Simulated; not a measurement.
Below: the site moment of EuAg2Ge2, space group I4/mmm.

Computed with an electronic-structure code: LDA with U = 6 eV on Eu f; plane-wave spin-polarised DFT, collinear, default PAW files, self-consistent single point. Run with cutoff 420 eV, 6×12×12 k-mesh, Fermi-Dirac occupations, smearing width 0.1 eV, search for lower states off, initial order antiferro q=(1/2,1/2,1/2) +-, supercell matrix ([2, 0, 0], [1, 1, 0], [1, 0, 1]), start orbitals atoms, PAW set soft 2, starting moments 7 -7 0 0 0 0 0 0 0 0 μB. The program's warnings: filled band counts differ across k points. Functional: LDA with U = 6 eV on Eu f. The state is antiferromagnetic and need not be the lowest. The cell is a computed entry of a database, at its computed volume; whether it is the phase that this substance takes at low temperature was not checked, so the results belong to this structure alone. The program's own search for lower states was off in the run that this rests on. The 4f shell is half filled, so it carries no orbital moment to first order.

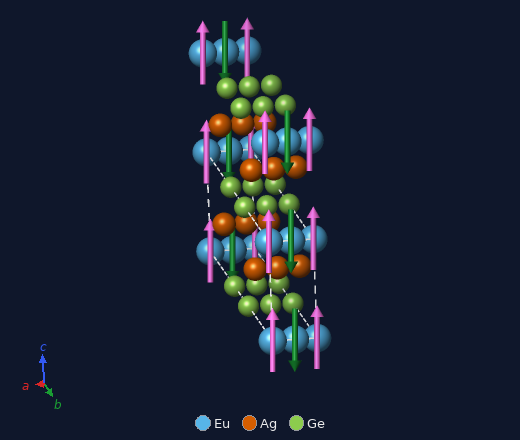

Site moment as arrows, the longest 6.92 μB. Up and down stand for the sign. Arrows give size and sign along the axis of quantisation, drawn up and down the page. The two directions have two colours. 1×1×2 cells are drawn. Some periodic images of atoms are drawn too.

Q: Describe the result.

Of the site moment by atom, the largest in size is 6.92 μB, on Eu1. By Hund's rule a half-filled 4f shell holds seven parallel spins, so Eu carries about 7 μB. Opposed moments of equal size cancel, so the cell has no net moment. Symmetry leaves 3 kinds of site among the 10 atoms, and equivalent atoms carry values of equal size.

Measured cost: 80 s on 4 threads of Arm Neoverse V1, shared host (SCF, LDA+U, spin-polarised, EuAg2Ge2, 10 atoms, k-mesh 6×12×12, cutoff 420 eV).

[Hosts, paths, dates, database ids (printed as entryN), source tags and the programs' standing remarks are cut or masked in the printed files.]

[Where a cell is said to come from a database of computed structures, the database is the Materials Project.]
